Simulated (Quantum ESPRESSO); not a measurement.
# CaF2 (Fluorite): phonons by level of theory, part 5 of 5

Aim: how far do the phonons of CaF2 (Fluorite) hang on the functional and the potentials?

Quantum ESPRESSO 7.5; DFT LDA, scalar-relativistic, plane waves, PseudoDojo norm-conserving pseudopotentials.

So far, mean static dielectric tensor (ions relaxed, fixed cell): step 6 (zone-centre analysis) 7.25; step 11 (PBE PseudoDojo norm-conserving, cell volume +10.7 %) 8.69; step 18 (PBEsol PseudoDojo norm-conserving, cell volume +5.4 %) 8.05.

## (20) A frozen mode, PBEsol, PseudoDojo NC

Level of this step: DFT PBEsol, scalar-relativistic, plane waves, PseudoDojo norm-conserving pseudopotentials (Quantum ESPRESSO).

The atoms are moved along one mode, by 0.015 Å at most in any Cartesian component, and the restoring forces give its frequency without the response code: a check of the response kernel of this functional.

frozen.in

```
 &control
    calculation='scf',
    prefix='x',
    outdir='./tmp',
    pseudo_dir='./pseudo',
    tprnfor=.true.,
 /
 &system
    ibrav=0,
    nat=3,
    ntyp=2,
    ecutwfc=84.0,
    occupations='fixed',
    nbnd=14,
 /
 &electrons
    conv_thr=1.0d-11,
    mixing_beta=0.7,
    electron_maxstep=100,
 /
ATOMIC_SPECIES
 Ca     40.0780  Ca.upf
 F      18.9984  F.upf
CELL_PARAMETERS angstrom
     0.000000000    2.707159159    2.707159159
     2.707159159    0.000000000    2.707159159
     2.707159159    2.707159159    0.000000000
ATOMIC_POSITIONS crystal
 Ca     0.002516386  -0.002516386   0.002736447
 F      0.247345596   0.252654404   0.247113541
 F      0.747345596   0.752654404   0.747113541
K_POINTS automatic
 6 6 6 0 0 0
```

Run with:

```sh
> OMP_NUM_THREADS=1 mpirun -n 4 pw.x -nk 4 -in frozen.in > frozen.out
```

The log of the run:

```text
[banners, grids, parts of the stress and lines that vanish by symmetry left out]
[banner, memory and clock lines left out]
Program PWSCF v.7.5

[...]
kinetic-energy cutoff     =      84.0000  Ry
     charge density cutoff     =     336.0000  Ry
     scf convergence threshold =      1.0E-11
[...]
Exchange-correlation= PBESOL
                           (   1   4  10   8   0   0   0)
[...]
2 Sym. Ops. (no inversion) found
[...]
number of k points=    68
[...]
c_bands:  1 eigenvalues not converged
[...]
End of self-consistent calculation
[...]
highest occupied, lowest unoccupied level (ev):     3.5441   10.8387
!    total energy              =    -176.05287624 Ry
[...]
convergence has been achieved in  12 iterations
[...]
atom    1 type  1   force =    -0.00021476   -0.00510366   -0.00000000
     atom    2 type  2   force =     0.00010738    0.00255183    0.00001422
     atom    3 type  2   force =     0.00010738    0.00255183   -0.00001422
     Total force =     0.006256     Total SCF correction =     0.000000

     XML data file, charge density, pseudopotentials, collected wavefunctions
```

Wall time 23 s (4 MPI ranks of Arm Neoverse V1, shared host).

Read from the output:

```yaml
gap_on_the_k_mesh: 7.295 eV
frequency_from_the_forces: 250.2 cm⁻¹
frequency_from_linear_response: 250.2 cm⁻¹
```

The forces give 250.2 cm⁻¹ against 250.2 cm⁻¹ from linear response after the sum rule and 249.8 cm⁻¹ before it.

## (21) Modes along a direction of q (0 0 1)

dynmat.in

```
 &input
    fildyn='g.dyn',
    asr='simple',
    fileig='dynmat.eig',
    q(1)=0.0,
    q(2)=0.0,
    q(3)=1.0,
 /
```

Run with:

```sh
> dynmat.x -in dynmat.in > dynmat.out
```

The log of the run:

```text
[banners, grids, parts of the stress and lines that vanish by symmetry left out]
[banner, memory and clock lines left out]
Program DYNMAT v.7.5

     Reading Dynamical Matrix from file g.dyn
     ...Force constants read
     ...epsilon and Z* read

     Polarizability (A^3 units)
     multiply by 0.694958 for Clausius-Mossotti correction
         4.157999   -0.000000   -0.000000
        -0.000000    4.157999   -0.000000
        -0.000000   -0.000000    4.157999

     IR activities are in (D/A)^2/amu units

# mode   [cm-1]    [THz]      IR
    1     -0.00   -0.0000    0.0000
    2      0.00    0.0000    0.0000
[...]
8    319.75    9.5859    0.0000
    9    466.28   13.9786    6.6736

[end of the log left out, with the tail of the file of modes that dynmat.x writes under the same name]
```

It took 0.44 s on 1 thread.

Read from the output:

| Item | Value |
| --- | --- |
| highest mode moved by the LO-TO term | 466.3 cm⁻¹ |

Zone-centre frequencies as printed; negative means imaginary. Modes:

```csv
mode,frequency (cm⁻¹)
1,0
2,0
3,0
4,250.2
5,250.2
6,319.8
7,319.8
8,319.8
9,466.3
```

The field moves one mode, from 250 to 466 cm⁻¹; the others stay.

## (22) The ladder

Simple sum rule. Levels:

```csv
functional,potentials,ecutwfc (Ry),k mesh,volume (Å³/atom),pressure (GPa),gap (eV),optical mode 1 (cm⁻¹),optical mode 2 (cm⁻¹),optical mode 3 (cm⁻¹),optical mode 4 (cm⁻¹),optical mode 5 (cm⁻¹),optical mode 6 (cm⁻¹),mean ε∞,CPU time (s)
LDA,PseudoDojo norm-conserving,84,6x6x6,12.55,-0.01,7.427,278.8,278.8,278.8,339.6,339.6,339.6,2.364,585.1
PBE,PseudoDojo norm-conserving,84,6x6x6,13.89,0,7.195,229.3,229.3,229.3,306.5,306.5,306.5,2.257,618
PBEsol,PseudoDojo norm-conserving,84,6x6x6,13.23,0,7.297,250.2,250.2,250.2,319.8,319.8,319.8,2.317,609.7
```

## (23) Outcome

| Property | Result |
| --- | --- |
| space group after relaxation | Fm-3m |
| volume per atom | 12.6 Å³ |
| gap on the k-mesh | 7.43 eV |
| highest optical zone-centre mode (no LO-TO term) | 339.6 cm⁻¹ |
| lowest optical zone-centre mode | 278.8 cm⁻¹ |
| highest mode moved by the LO-TO term | 488.4 cm⁻¹ |
| mean high-frequency dielectric constant | 2.36 |
| largest Born charge in size (third of the trace) | 2.38 e |
| mean static dielectric constant | 7.25 |
| imaginary optical modes at the zone centre, first level (no q mesh in this session) | none |
| highest listed optical mode, LDA with PseudoDojo NC | 339.6 cm⁻¹ |
| highest listed optical mode, PBE with PseudoDojo NC | 306.5 cm⁻¹ |
| highest listed optical mode, PBEsol with PseudoDojo NC | 319.8 cm⁻¹ |

What this shows: Counted from their means, the levels span 10.2 % in volume and 10.3 % in the highest listed mode. Levels with a larger cell give a softer mode. At the LDA level the optical modes of CaF2 (Fluorite) at the zone centre (no LO-TO term) run from 279 to 340 cm⁻¹. Along the directions run, the highest mode that the macroscopic field moves lies at 488 cm⁻¹. Lattice motion raises the mean dielectric constant from 2.364 to 7.253. The Born charge of Ca is 2.382 e against a formal charge of +2, somewhat above it. Of the 6 optical modes, 3 are infrared active alone and 3 are Raman active alone; inversion symmetry keeps the two sets apart. These are harmonic frequencies at zero temperature: anharmonic shifts and linewidths and thermal expansion are left out.

Computed beside measured:

| quantity | measured | LDA PseudoDojo norm-conserving, Quantum ESPRESSO | PBE PseudoDojo norm-conserving, Quantum ESPRESSO | PBEsol PseudoDojo norm-conserving, Quantum ESPRESSO |
| --- | --- | --- | --- | --- |
| static dielectric constant (mean of the tensor) | 6.505 | 7.25 (+11.5 %) | 8.69 (+33.6 %) | 8.05 (+23.7 %) |

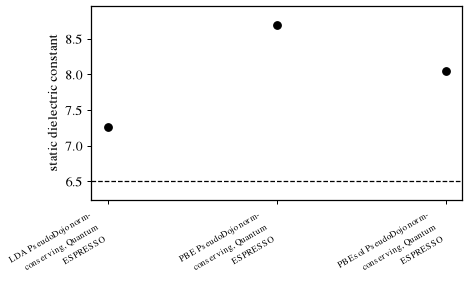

The static dielectric constant by level; the dashed line is the measured value.

Measured values from arxiv:1209.0110 (2012).

Verdict: The static dielectric constant is off by +11.5 % at LDA PseudoDojo norm-conserving, Quantum ESPRESSO: fair agreement. The grades are ours: good and fair within 10 and 25 % for the static dielectric constant. For static dielectric constant the calculation has a static lattice, without zero-point motion or thermal expansion (measured at up to 81 K).

[Host names and launcher messages were left out of these logs when they were recorded.]

[Logs are printed without paths, hosts, clocks, repeated set-up lines and the standing remarks that a program may print on its own settings, such as how far it seeks lower states.]

[Hosts, paths, dates, database ids (printed as entryN), source tags and the programs' standing remarks are cut or masked in the printed files.]
